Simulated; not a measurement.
# MoS₂: electron bands under strain

MoS₂ in the hexagonal space group P6₃/mmc; a = 3.169 Å and c = 12.324 Å. Computed with LDA (a plane-wave cutoff of 420 eV and 6 × 6 × 2 k-points). Changes of the cell edges count from the unstrained cell. Each panel has its zero at its own valence-band top.

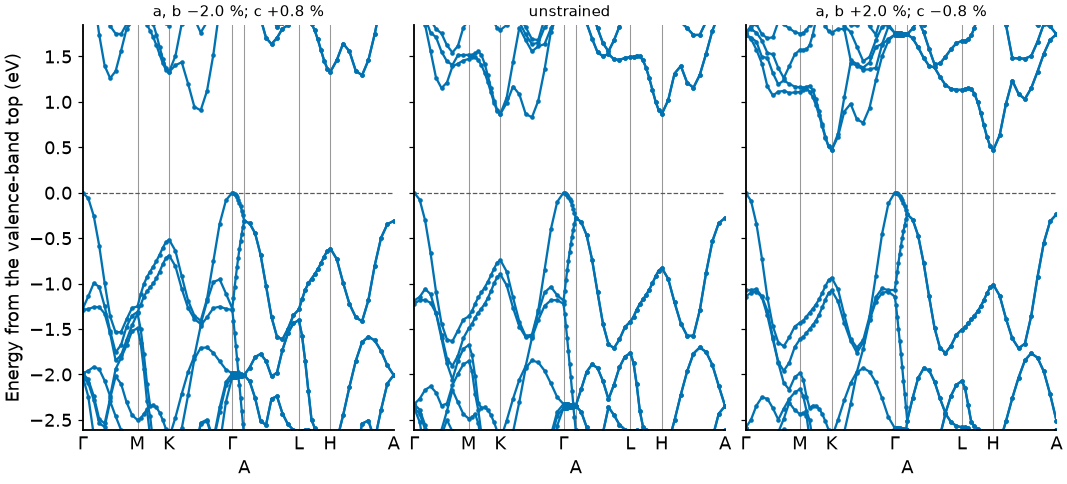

```
                 cell  gap on the path (eV)  smallest vertical gap (eV)  valence top                               conduction bottom
a, b −2.0 %; c +0.8 %                  0.91                        1.85            Γ  between K and Γ (about 50 % of the way from K)
           unstrained                  0.83                        1.61            Γ  between Γ and K (about 50 % of the way from Γ)
a, b +2.0 %; c −0.8 %                  0.47                        1.41            Γ                                         K and H
```

The gap on this path is largest at a, b −2.0 %; c +0.8 %, 0.91 eV, and smallest at a, b +2.0 %; c −0.8 %, 0.47 eV. Gaps from LDA tend to fall short of measured ones, often by a third or more. Spin–orbit coupling isn't included.

What the underlying runs cost (SCF and bands, LDA, MoS2, 6 atoms, k-mesh 6×6×2, cutoff 420 eV): 3 runs, 1.9 to 3.1 s each, on 1 × NVIDIA GB200 (shared by up to 2 runs) with 16 threads of Arm Neoverse V2, shared host.
